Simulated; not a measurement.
# TiB₂: zone-centre modes as displacements

TiB₂ (space group P6/mmm, No. 191), with a = 3.019 Å and c = 3.186 Å. Drawn are two of the zone-centre modes. The arrows give direction and relative size of each atom's displacement. Modes computed with PBEsol by linear response (a plane-wave cutoff of 1143 eV and 21 × 21 × 16 k-points), at the computed lattice constants.

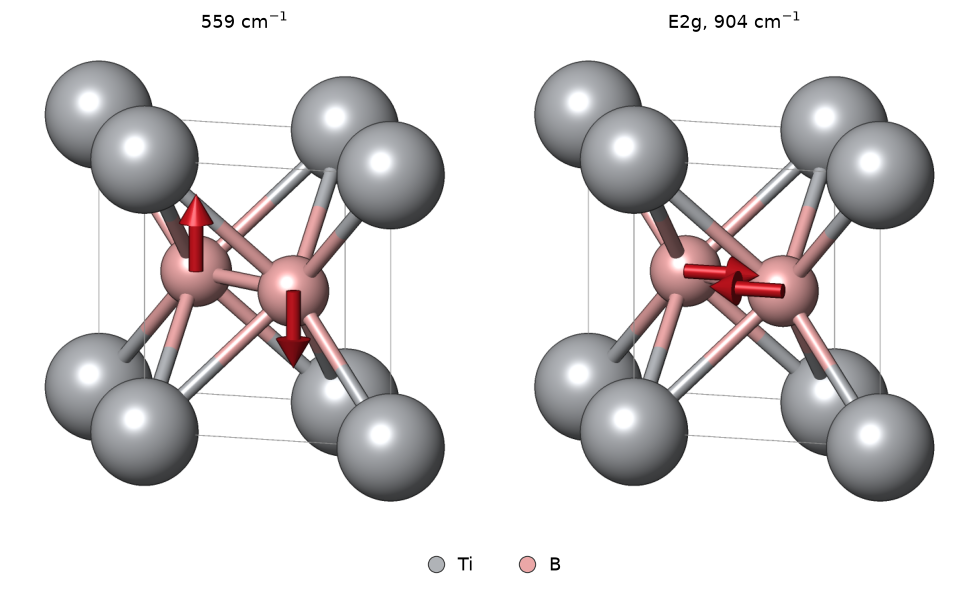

- The mode at 559 cm⁻¹: only B atoms move.
- The E2g mode at 904 cm⁻¹ is twofold, so the motion can also point elsewhere; in it only B atoms move.

Measured cost: 4.3 min on 4 threads of Intel Xeon at 2.50GHz (Skylake/Cascade Lake), shared host (DFPT phonons, PBEsol, TiB2, 3 atoms, k-mesh 21×21×16, cutoff 1142.9 eV).
